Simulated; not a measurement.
# Cu₃N: electron bands

Cu₃N in the cubic space group Pm3̄m, a = 3.827 Å. The plot shows bands computed with PBE (a plane-wave cutoff of 420 eV and 10 × 10 × 10 k-points). Dots are the computed points. Zero is the top of the valence band.

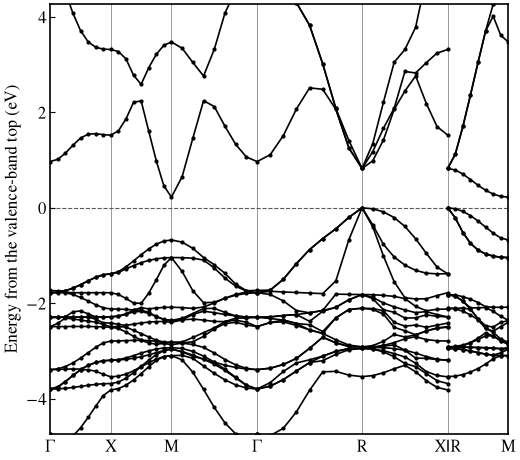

Along this path the valence-band top lies at R and the conduction-band bottom at M. The gap between them is 0.22 eV and indirect; the smallest vertical gap is 0.75 eV, between R and M (about 50 % of the way from R). PBE as a rule gives too small a gap, so the measured one is probably larger.

| point | highest filled (eV) | lowest empty (eV) | difference (eV) |
| --- | --- | --- | --- |
| Γ | −1.73 | 0.97 | 2.70 |
| X | −1.38 | 1.52 | 2.91 |
| M | −0.67 | 0.22 | 0.90 |
| R | 0.00 | 0.82 | 0.82 |

What the underlying runs cost (PBE, Cu3N, 4 atoms, k-mesh 10×10×10, cutoff 420 eV), all on 2 threads of Arm Neoverse V2, shared host:

| run | dense mesh | wall time |
| --- | --- | --- |
| cell relaxation | – | 8.4 s |
| SCF, dense-mesh levels and bands, from a saved state | 16×16×16 | 11 s |
